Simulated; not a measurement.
# FeGe: crystal structure

FeGe (space group P2₁3, No. 198), a = 4.552 Å. The picture shows the structure after relaxing cell and atoms with PBEsol with D3(BJ) dispersion.

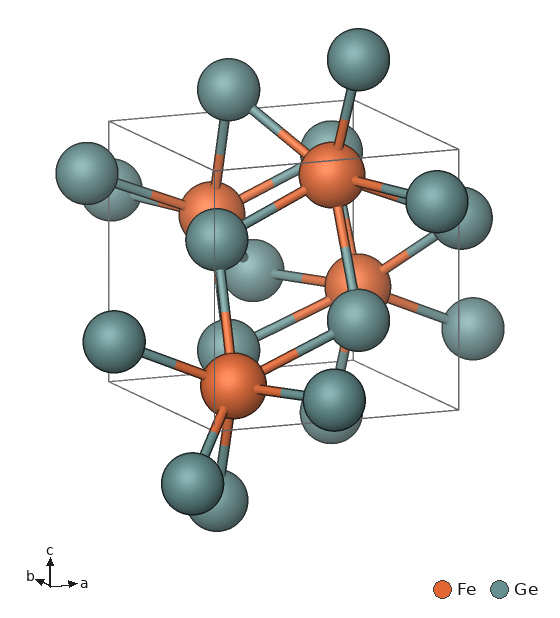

The frame is the conventional cell. Atoms beyond the cell are drawn where they complete the neighbours of those inside.

Around each Fe lie seven Ge, four at 2.33–2.38 Å and three at 2.55 Å. Each Ge is bound to seven Fe. Taken together, the bonds run through the whole crystal in three dimensions.

With 4 formula units in a cell of 94.3 Å³ the density is 9.05 g/cm³.

Cost of the run (cell relaxation, PBEsol+D3(BJ), spin-polarised, FeGe, 8 atoms, k-mesh 6×6×6, cutoff 420 eV): 43 s of wall time on 8 threads of Arm Neoverse V2, shared host.
